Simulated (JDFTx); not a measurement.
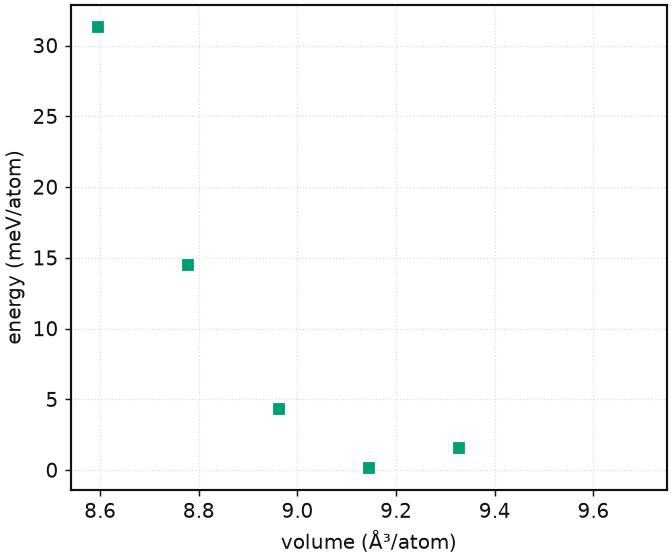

The picture above shows the energy against volume for BN, space group R3m (No. 160).

Cell as given: a = 3.669 Å, b = 3.669 Å, c = 3.669 Å, α = 39.87°, β = 39.87°, γ = 39.87°; 2 atoms.

Computed with JDFTx 1.7.0 (patched build): plane-wave DFT, no spin polarisation; energies at scaled volumes of the given cell, shape and fractions fixed, counted from the fit's minimum, third-order Birch-Murnaghan fit. Level: PBEsol.

k mesh 12×12×12; occupations Fermi–Dirac; smearing width 0.05 eV; potentials PseudoDojo SR PBEsol 0.4.1 standard; wave cutoff 1143 eV; density cutoff 9143 eV.

The points at volume 9.5104 Å³/atom and 9.6933 Å³/atom are left out of the plot. What values does the calculation give there?

```csv
volume (Å³/atom),energy (meV/atom)
9.5104,7.97
9.6933,19.01
```

Limits of the calculation: shape and atomic fractions are frozen while scaling, which makes layered, chain and framework solids too stiff.
